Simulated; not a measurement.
# Monte Carlo for the magnet TlNiF₃

TlNiF₃ in the cubic space group Pm3̄m, a = 4.087 Å. Exchange couplings were computed with PBE+U (a plane-wave cutoff of 420 eV and 4 × 8 × 8 k-points for the magnetic cell of 10 atoms), with U = 6 eV on Ni d, in the antiferromagnetic state. A classical Heisenberg model with these couplings (pairs out to 5.8 Å, 768 spins in a periodic cell) was then sampled by Monte Carlo. The order parameter is 1 when all spins follow the pattern of the state that the couplings come from.

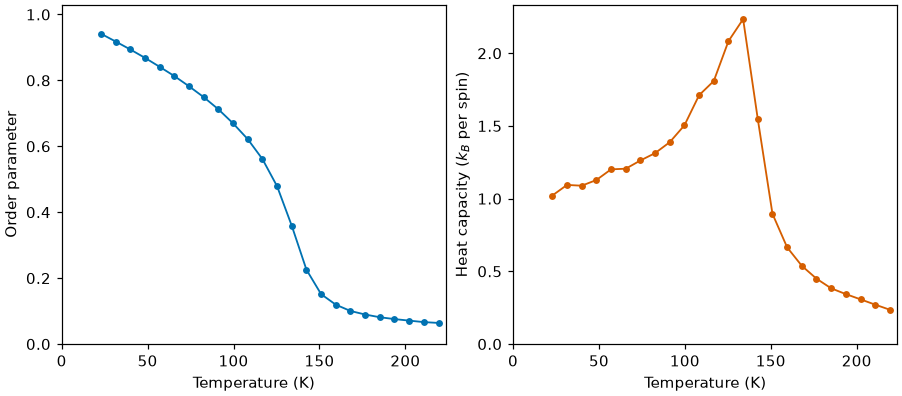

The heat capacity is highest at 134 K, and the order parameter falls through one half at 123 K. Mean-field theory with the same couplings gives 191 K, 42 % more: it leaves out fluctuations, and the small cell moves the peak down by a few per cent too. In experiment too, the crystal is an antiferromagnet. The cell is a computed one from the Materials Project, not a measured one.

Cost of the run (SCF, exchange couplings and bands, from a saved state, PBE+U, spin-polarised, TlNiF3, 10 atoms, k-mesh 4×8×8, cutoff 420 eV): 4.1 min of wall time on 4 threads of Arm Neoverse V1, shared host. The earlier runs whose files it reads are not counted.
